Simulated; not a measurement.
## Run report: Ta12N13F3, geometry relaxation (part 1 of 4)

The run: geometry relaxation of Ta12N13F3 (slab, 28 atoms in the cell). Method and program: DFT PBE+D3(BJ), scalar-relativistic, plane waves, PAW, no spin polarisation.

The structure derives from an entry of the Crystallography Open Database. The input holds or restrains some coordinates. Forces given for the steps count only the free coordinates. It belongs to a series of runs on one base structure; here: 1 NF3 a cell, upright, over a top N site.

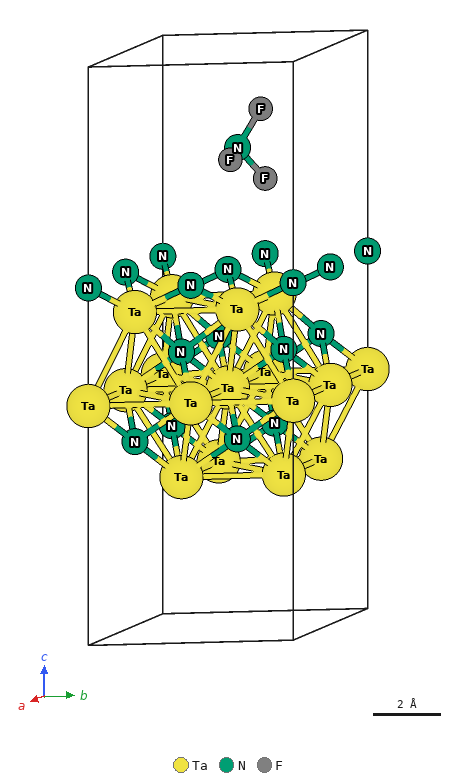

**Figure 1.** The structure as given in the input (ball-and-stick view of the cell of the calculation, with the vacuum cut short, seen slightly off an axis). An atom can appear more than once, as a periodic image.

## Input
```yaml
crystal:
  lattice:
    - [6.2014901205, 0.0, 0.0]
    - [-3.1007450602, 5.3706479856, 0.0]
    - [0.0, 0.0, 26.48066935]
  atoms:
    - { symbol: Ta, position: [0.1666666667, 0.3333333333, 0.3021071671] }
    - { symbol: Ta, position: [0.1666666667, 0.8333333333, 0.3021071671] }
    - { symbol: Ta, position: [0.6666666667, 0.3333333333, 0.3021071671] }
    - { symbol: Ta, position: [0.6666666667, 0.8333333333, 0.3021071671] }
    - { symbol: "N", position: [0.3333333333, 0.1666666667, 0.3499108632] }
    - { symbol: "N", position: [0.3333333333, 0.6666666667, 0.3499108632] }
    - { symbol: "N", position: [0.8333333333, 0.1666666667, 0.3499108632] }
    - { symbol: "N", position: [0.8333333333, 0.6666666667, 0.3499108632] }
    - { symbol: Ta, position: [0.5, 0.5, 0.3977145593] }
    - { symbol: Ta, position: [0.5, 0.0, 0.3977145593] }
    - { symbol: Ta, position: [0.0, 0.5, 0.3977145593] }
    - { symbol: Ta, position: [0.0, 0.0, 0.3977145593] }
    - { symbol: "N", position: [0.6666666667, 0.3333333333, 0.4454965542] }
    - { symbol: "N", position: [0.6666666667, 0.8333333333, 0.4454965542] }
    - { symbol: "N", position: [0.1666666667, 0.3333333333, 0.4454965542] }
    - { symbol: "N", position: [0.1666666667, 0.8333333333, 0.4454965542] }
    - { symbol: Ta, position: [0.8333333333, 0.6666666667, 0.4982467673] }
    - { symbol: Ta, position: [0.8333333333, 0.1666666667, 0.4982467673] }
    - { symbol: Ta, position: [0.3333333333, 0.6666666667, 0.4982467673] }
    - { symbol: Ta, position: [0.3333333333, 0.1666666667, 0.4982467673] }
    - { symbol: "N", position: [0.0, 0.5, 0.532923016] }
    - { symbol: "N", position: [0.0, 0.0, 0.532923016] }
    - { symbol: "N", position: [0.5, 0.5, 0.532923016] }
    - { symbol: "N", position: [0.5, 0.0, 0.532923016] }
    - { symbol: F, position: [0.2826555404, 0.4328718584, 0.6510884581] }
    - { symbol: "N", position: [0.0451912551, 0.3815636159, 0.6567907309] }
    - { symbol: F, position: [0.0370783251, 0.4911868476, 0.7002639522] }
    - { symbol: F, position: [0.0, 0.5, 0.6190235586] }
basis:
  ecutwfc: 420
kpoints:
  mp_grid: { grid: [4, 4, 1] }
hamiltonian:
  xc: pbe
  dispersion: d3bj
scf:
  occupations: { method: gaussian, width: 0.1 }
output:
  forces: true
  eigenvalues: true
  write_density: true
  write_potential: true
  elf: true
  volumetric_format: npy
relax:
  adjacent_minimum: "off"
  f_tol: 0.04
  max_steps: 100
  constraints: [{ sites: [0, 1, 2, 3, 4, 5, 6, 7, 8, 9, 10, 11] }]
efield:
  axis: 3
  dipole_correction: true
  ramp_width: 0.04
```

Machine: 4 threads of AMD EPYC (Zen 3), 192 GiB of memory available, shared host.

Command:
```bash
dft run input.yaml --threads 4 --pin off --max-ram 10240MiB --backend cpu --events-out ev --progress --plain --runs-dir out
```

## Log
```
Engine: dft, x86_64-unknown-linux-gnu
Pseudopotentials: kind: paw
Pseudopotential: Ta, paw, valence charge 13, recommended cutoff 420 eV (normal), Ta.paw
Pseudopotential: N, paw, valence charge 5, recommended cutoff 420 eV (normal), N.paw
Pseudopotential: F, paw, valence charge 7, recommended cutoff 420 eV (normal), F.paw
Functional definition: PBE
  parameter kappa = 0.804
  parameter beta = 0.06672455060314922
  exchange = pbe_x(kappa = kappa, mu = beta*pi^2/3)
  correlation = pbe_c(beta = beta)
Crystal: 28 atoms, lattice volume = 881.966 Å³
Basis set: ecut = 420 eV, 17267 PW (Γ), exchange–correlation on 90×90×360 points (8 copies of the dense FFT grid, shifted against one another)
Bands: 149, of which v1, the nominal top of the filled ones, is band 121 counted from 1 (120 counted from 0)
Symmetry: 1 space group operations
Space group: P1 (ITA 1), of the structure as read, at distance tolerance 9.6e-5 Å
k-points: 10 of 16 (time reversal used)
Non-local potential: Ta, projectors of the file, l = 0: 3, l = 1: 2, l = 2: 2, l = 3: 1
Non-local potential: N, projectors of the file, l = 0: 2, l = 1: 2, l = 2: 1
Non-local potential: F, projectors of the file, l = 0: 2, l = 1: 2, l = 2: 1
PAW form: soft (Blöchl's): semilocal exchange-correlation on the pseudo side does not see the compensation charge
PAW one-centre angular grid: Ta, 590 points (default); XC on 64 Gauss nodes
PAW one-centre angular grid: N, 110 points (default); XC on 64 Gauss nodes
PAW one-centre angular grid: F, 110 points (default); XC on 64 Gauss nodes
Initial density: superposition of atomic densities (neutral atoms: chi_scale 0, normalization atom), corrected by the library's trained network
Initial wavefunctions: pseudopotential atomic-orbital guess
Functional: x = pbe(κ = 0.804, μ = 0.2195149727645171), c = pbe(β = 0.06672455060314922)
SCF iter   1: F=—  HF=-126617.822350 eV  |F-HF|=—  |Δ(HF+E_count)|=         —  Δρ=6.50e-3  dr2=4.92e0  ethr=1.77e-3  p=0.059 e·Å  D=1.21e-2 V/Å  ΔV_dip=-0.32 eV  dr2_dipole=1.95e0  V_vac-E_F(+/−)=5.19/5.51 eV  ⟨swp⟩=9.0  Hψ=7694  notcnv=0
efield: sawtooth ramp at fractional position 0.9812 (placed from the atoms, in the widest stretch of the axis that holds none; the zero of the levels goes with the place), width 0.0400; the density the first Hamiltonian is built on has a dipole p = 0.059 e·Å; the dipole correction subtracts the counter field D = 1.21e-2 V/Å, which shifts the + side's vacuum level by -0.32 eV against the − side's; the planar-averaged density in the ramp window peaks in size at 2.6e-5 e/Å³
preconditioner: auto → LDOS  [metal: Δε(μ)=0.051 eV  Ē_g=9.012 eV  σ=0.100 eV  W_gap=0.28  n_scr=150 (ndim 8)  ℏωp=14.8 eV  f_vac=0.586  D(μ)=20.31/eV (n_scr^D=124)  β→1.0]
SCF iter   2: F=—  HF=-126617.653404 eV  |F-HF|=—  |Δ(HF+E_count)|=   1.69e-1  Δρ=3.29e-3  dr2=2.71e-1  ethr=1.77e-3  p=-0.092 e·Å  D=-1.88e-2 V/Å  ΔV_dip=0.50 eV  dr2_dipole=3.21e-2  V_vac-E_F(+/−)=5.45/4.95 eV  ⟨swp⟩=2.1  Hψ=1815  notcnv=0  defer=171
SCF iter   3: F=—  HF=-126617.654948 eV  |F-HF|=—  |Δ(HF+E_count)|=   1.54e-3  Δρ=3.01e-3  dr2=2.15e-1  ethr=1.12e-4  p=-0.052 e·Å  D=-1.07e-2 V/Å  ΔV_dip=0.28 eV  dr2_dipole=7.83e-2  V_vac-E_F(+/−)=5.30/5.02 eV  ⟨swp⟩=3.0  Hψ=2574  notcnv=0  defer=196
SCF iter   4: F=—  HF=-126617.653235 eV  |F-HF|=—  |Δ(HF+E_count)|=   1.71e-3  Δρ=3.04e-3  dr2=9.60e-2  ethr=8.90e-5  p=-0.109 e·Å  D=-2.24e-2 V/Å  ΔV_dip=0.59 eV  dr2_dipole=6.96e-3  V_vac-E_F(+/−)=5.57/4.98 eV  ⟨swp⟩=3.0  Hψ=2428  notcnv=0  defer=196
SCF iter   5: F=—  HF=-126617.638121 eV  |F-HF|=—  |Δ(HF+E_count)|=   1.51e-2  Δρ=4.78e-4  dr2=4.51e-3  ethr=3.97e-5  p=-0.098 e·Å  D=-2.01e-2 V/Å  ΔV_dip=0.53 eV  dr2_dipole=5.33e-4  V_vac-E_F(+/−)=5.50/4.97 eV  ⟨swp⟩=2.4  Hψ=2403  notcnv=0  defer=153
SCF iter   6: F=—  HF=-126617.638387 eV  |F-HF|=—  |Δ(HF+E_count)|=   2.66e-4  Δρ=2.78e-4  dr2=8.95e-4  ethr=1.86e-6  p=-0.094 e·Å  D=-1.92e-2 V/Å  ΔV_dip=0.51 eV  dr2_dipole=1.50e-5  V_vac-E_F(+/−)=5.51/5.00 eV  ⟨swp⟩=2.6  Hψ=2032  notcnv=0  defer=153
SCF iter   7: F=—  HF=-126617.638315 eV  |F-HF|=—  |Δ(HF+E_count)|=   7.21e-5  Δρ=1.82e-4  dr2=3.25e-4  ethr=3.70e-7  p=-0.094 e·Å  D=-1.93e-2 V/Å  ΔV_dip=0.51 eV  dr2_dipole=3.16e-6  V_vac-E_F(+/−)=5.52/5.01 eV  ⟨swp⟩=3.0  Hψ=2513  notcnv=0  defer=153
SCF iter   8: F=—  HF=-126617.638286 eV  |F-HF|=—  |Δ(HF+E_count)|=   2.90e-5  Δρ=6.63e-5  dr2=7.10e-5  ethr=1.34e-7  p=-0.092 e·Å  D=-1.90e-2 V/Å  ΔV_dip=0.50 eV  dr2_dipole=2.76e-6  V_vac-E_F(+/−)=5.51/5.01 eV  ⟨swp⟩=3.0  Hψ=2293  notcnv=0  defer=153
SCF iter   9: F=-126617.638278 eV  HF=-126617.638287 eV  |F-HF|=9.21e-6  |Δ(HF+E_count)|=   1.34e-6  Δρ=3.17e-5  dr2=1.64e-5  ethr=1.65e-8  p=-0.092 e·Å  D=-1.88e-2 V/Å  ΔV_dip=0.50 eV  dr2_dipole=4.33e-8  V_vac-E_F(+/−)=5.51/5.02 eV  ⟨swp⟩=25.9  Hψ=19119  notcnv=0
SCF 1 converged in 9 iterations: F = -126617.638278 eV  dr2 = 1.64e-5
  greatest PAW one-centre occupation: 0.999 electrons in one spin orbital (limit 2), on the Ta atom at site 16 (counted from 0), in its partial waves of l = 0
relax step   1: F+E_penalty+E_count = -126617.63827788 eV  Δ(F+E_penalty+E_count) = +0.000e0 eV  max|allowed force component| = 4.526e0 eV/Å  Δτ_max = 0.0000 Å  (9 SCF iters, dr2 threshold 4.00e-5 eV, accepted)
Initial density: handed on by an earlier stage of this run
Initial wavefunctions: those handed on with the density
iter 1 solved again at ethr=5.39e-4 eV; its pass at ethr=3.10e-3 eV (dr2=1.30e0 eV) is discarded
SCF iter   1: F=—  HF=-126618.196299 eV  |F-HF|=—  |Δ(HF+E_count)|=         —  Δρ=2.39e-2  dr2=1.32e0  ethr=5.39e-4  p=-0.092 e·Å  D=-1.88e-2 V/Å  ΔV_dip=0.50 eV  dr2_dipole=1.53e-2  V_vac-E_F(+/−)=5.53/5.03 eV  ⟨swp⟩=2.0  Hψ=5453  notcnv=0  defer=63
efield: sawtooth ramp at fractional position 0.9812 (handed on by an earlier solve), width 0.0400; the density the first Hamiltonian is built on has a dipole p = -0.092 e·Å; the dipole correction subtracts the counter field D = -1.88e-2 V/Å, which shifts the + side's vacuum level by +0.50 eV against the − side's; the planar-averaged density in the ramp window peaks in size at 9.0e-7 e/Å³
preconditioner: auto → LDOS  [metal: Δε(μ)=0.039 eV  Ē_g=8.923 eV  σ=0.100 eV  W_gap=0.21  n_scr=150 (ndim 8)  ℏωp=14.8 eV  f_vac=0.587  D(μ)=28.03/eV (n_scr^D=218)  β→1.0]
SCF iter   2: F=—  HF=-126618.845102 eV  |F-HF|=—  |Δ(HF+E_count)|=   6.49e-1  Δρ=2.19e-2  dr2=3.32e0  ethr=5.39e-4  p=-0.093 e·Å  D=-1.91e-2 V/Å  ΔV_dip=0.50 eV  dr2_dipole=1.20e-2  V_vac-E_F(+/−)=5.52/5.01 eV  ⟨swp⟩=4.0  Hψ=3058  notcnv=0  defer=63  recentre
SCF iter   3: F=—  HF=-126618.095051 eV  |F-HF|=—  |Δ(HF+E_count)|=   7.50e-1  Δρ=9.65e-3  dr2=4.18e-1  ethr=5.39e-4  p=-0.121 e·Å  D=-2.48e-2 V/Å  ΔV_dip=0.66 eV  dr2_dipole=3.20e-3  V_vac-E_F(+/−)=5.68/5.02 eV  ⟨swp⟩=4.0  Hψ=3230  notcnv=0  defer=64
SCF iter   4: F=—  HF=-126618.019253 eV  |F-HF|=—  |Δ(HF+E_count)|=   7.58e-2  Δρ=1.07e-3  dr2=9.54e-3  ethr=1.73e-4  p=-0.102 e·Å  D=-2.10e-2 V/Å  ΔV_dip=0.56 eV  dr2_dipole=2.12e-3  V_vac-E_F(+/−)=5.57/5.01 eV  ⟨swp⟩=3.0  Hψ=2535  notcnv=0  defer=63
SCF iter   5: F=—  HF=-126618.020646 eV  |F-HF|=—  |Δ(HF+E_count)|=   1.39e-3  Δρ=6.56e-4  dr2=4.99e-3  ethr=3.94e-6  p=-0.100 e·Å  D=-2.05e-2 V/Å  ΔV_dip=0.54 eV  dr2_dipole=8.54e-4  V_vac-E_F(+/−)=5.55/5.01 eV  ⟨swp⟩=3.0  Hψ=2628  notcnv=0  defer=63
SCF iter   6: F=—  HF=-126618.020016 eV  |F-HF|=—  |Δ(HF+E_count)|=   6.29e-4  Δρ=2.21e-4  dr2=1.83e-3  ethr=2.06e-6  p=-0.101 e·Å  D=-2.06e-2 V/Å  ΔV_dip=0.55 eV  dr2_dipole=5.40e-4  V_vac-E_F(+/−)=5.56/5.01 eV  ⟨swp⟩=3.0  Hψ=2320  notcnv=0  defer=63
SCF iter   7: F=—  HF=-126618.019962 eV  |F-HF|=—  |Δ(HF+E_count)|=   5.41e-5  Δρ=1.02e-4  dr2=4.82e-4  ethr=7.58e-7  p=-0.102 e·Å  D=-2.10e-2 V/Å  ΔV_dip=0.55 eV  dr2_dipole=1.30e-4  V_vac-E_F(+/−)=5.57/5.01 eV  ⟨swp⟩=2.0  Hψ=1884  notcnv=0  defer=63
SCF iter   8: F=-126618.019907 eV  HF=-126618.019955 eV  |F-HF|=4.73e-5  |Δ(HF+E_count)|=   7.50e-6  Δρ=6.35e-5  dr2=4.81e-5  ethr=4.13e-8  p=-0.103 e·Å  D=-2.11e-2 V/Å  ΔV_dip=0.56 eV  dr2_dipole=1.01e-5  V_vac-E_F(+/−)=5.57/5.01 eV  ⟨swp⟩=24.5  Hψ=17690  notcnv=0
SCF 2 converged in 8 iterations: F = -126618.019907 eV  dr2 = 4.81e-5
[... from here on the iterations of each SCF are left out, up to the last one ...]
relax step   2: F+E_penalty+E_count = -126618.01990726 eV  Δ(F+E_penalty+E_count) = -3.816e-1 eV  max|allowed force component| = 7.757e-1 eV/Å  Δτ_max = 0.1945 Å  (8 SCF iters, dr2 threshold 1.00e-4 eV, accepted)
[... from here on the SCF iterations and repeated set-up lines of each step are left out, up to the last step ...]
SCF 3 converged in 8 iterations: F = -126618.094742 eV  dr2 = 1.09e-5
relax step   3: F+E_penalty+E_count = -126618.09474205 eV  Δ(F+E_penalty+E_count) = -7.483e-2 eV  max|allowed force component| = 3.775e-1 eV/Å  Δτ_max = 0.1945 Å  (8 SCF iters, dr2 threshold 3.76e-5 eV, accepted)
SCF 4 converged in 9 iterations: F = -126618.127081 eV  dr2 = 4.15e-6
relax step   4: F+E_penalty+E_count = -126618.12708067 eV  Δ(F+E_penalty+E_count) = -3.234e-2 eV  max|allowed force component| = 2.465e-1 eV/Å  Δτ_max = 0.1985 Å  (9 SCF iters, dr2 threshold 8.90e-6 eV, accepted)
SCF 5 converged in 8 iterations: F = -126618.143349 eV  dr2 = 4.58e-6
relax step   5: F+E_penalty+E_count = -126618.14334895 eV  Δ(F+E_penalty+E_count) = -1.627e-2 eV  max|allowed force component| = 3.692e-1 eV/Å  Δτ_max = 0.1313 Å  (8 SCF iters, dr2 threshold 1.44e-5 eV, accepted)
SCF 6 converged in 7 iterations: F = -126618.184622 eV  dr2 = 5.75e-5
relax step   6: F+E_penalty+E_count = -126618.18462182 eV  Δ(F+E_penalty+E_count) = -4.127e-2 eV  max|allowed force component| = 5.221e-1 eV/Å  Δτ_max = 0.1954 Å  (7 SCF iters, dr2 threshold 5.81e-5 eV, accepted)
SCF 7 converged in 7 iterations: F = -126618.171595 eV  dr2 = 2.58e-5
relax step   7: F+E_penalty+E_count = -126618.17159463 eV  Δ(F+E_penalty+E_count) = +1.303e-2 eV  max|allowed force component| = 8.217e-1 eV/Å  Δτ_max = 0.1627 Å  (7 SCF iters, dr2 threshold 1.00e-4 eV, rejected (line search))
SCF 8 converged in 11 iterations: F = -126618.238026 eV  dr2 = 6.86e-8
relax step   8: F+E_penalty+E_count = -126618.23802595 eV  Δ(F+E_penalty+E_count) = -5.340e-2 eV  max|allowed force component| = 4.339e-1 eV/Å  Δτ_max = 0.0784 Å  (11 SCF iters, accepted)
SCF 9 converged in 6 iterations: F = -126618.289500 eV  dr2 = 2.98e-5
relax step   9: F+E_penalty+E_count = -126618.28949987 eV  Δ(F+E_penalty+E_count) = -5.147e-2 eV  max|allowed force component| = 5.593e-1 eV/Å  Δτ_max = 0.0999 Å  (6 SCF iters, dr2 threshold 1.00e-4 eV, accepted)
SCF 10 converged in 8 iterations: F = -126618.325938 eV  dr2 = 6.28e-6
relax step  10: F+E_penalty+E_count = -126618.32593769 eV  Δ(F+E_penalty+E_count) = -3.644e-2 eV  max|allowed force component| = 5.185e-1 eV/Å  Δτ_max = 0.1310 Å  (8 SCF iters, dr2 threshold 1.00e-4 eV, accepted)
SCF 11 converged in 7 iterations: F = -126618.384669 eV  dr2 = 2.45e-5
relax step  11: F+E_penalty+E_count = -126618.38466910 eV  Δ(F+E_penalty+E_count) = -5.873e-2 eV  max|allowed force component| = 3.571e-1 eV/Å  Δτ_max = 0.1156 Å  (7 SCF iters, dr2 threshold 1.00e-4 eV, accepted)
SCF 12 converged in 7 iterations: F = -126618.399553 eV  dr2 = 1.29e-5
relax step  12: F+E_penalty+E_count = -126618.39955328 eV  Δ(F+E_penalty+E_count) = -1.488e-2 eV  max|allowed force component| = 2.618e-1 eV/Å  Δτ_max = 0.1229 Å  (7 SCF iters, dr2 threshold 6.05e-5 eV, accepted)
SCF 13 converged in 7 iterations: F = -126618.386452 eV  dr2 = 2.75e-5
relax step  13: F+E_penalty+E_count = -126618.38645210 eV  Δ(F+E_penalty+E_count) = +1.310e-2 eV  max|allowed force component| = 4.011e-1 eV/Å  Δτ_max = 0.1761 Å  (7 SCF iters, dr2 threshold 3.25e-5 eV, rejected (line search))
SCF 14 converged in 9 iterations: F = -126618.409441 eV  dr2 = 6.88e-8
relax step  14: F+E_penalty+E_count = -126618.40944115 eV  Δ(F+E_penalty+E_count) = -9.888e-3 eV  max|allowed force component| = 5.251e-2 eV/Å  Δτ_max = 0.0877 Å  (9 SCF iters, accepted)
SCF 15 converged in 9 iterations: F = -126618.412079 eV  dr2 = 8.56e-8
relax step  15: F+E_penalty+E_count = -126618.41207850 eV  Δ(F+E_penalty+E_count) = -2.637e-3 eV  max|allowed force component| = 1.319e-1 eV/Å  Δτ_max = 0.0846 Å  (9 SCF iters, accepted)
SCF 16 converged in 9 iterations: F = -126618.414740 eV  dr2 = 3.95e-8
relax step  16: F+E_penalty+E_count = -126618.41474012 eV  Δ(F+E_penalty+E_count) = -2.662e-3 eV  max|allowed force component| = 1.766e-1 eV/Å  Δτ_max = 0.1001 Å  (9 SCF iters, accepted)
SCF 17 converged in 7 iterations: F = -126618.417738 eV  dr2 = 7.66e-7
```

Time and hardware: the PBE+D3(BJ) relaxation behind this (28 atoms in its input) took 26 min of wall time on 4 threads of AMD EPYC 7R43 (Zen 3). The machine was shared, and the program was a development build.
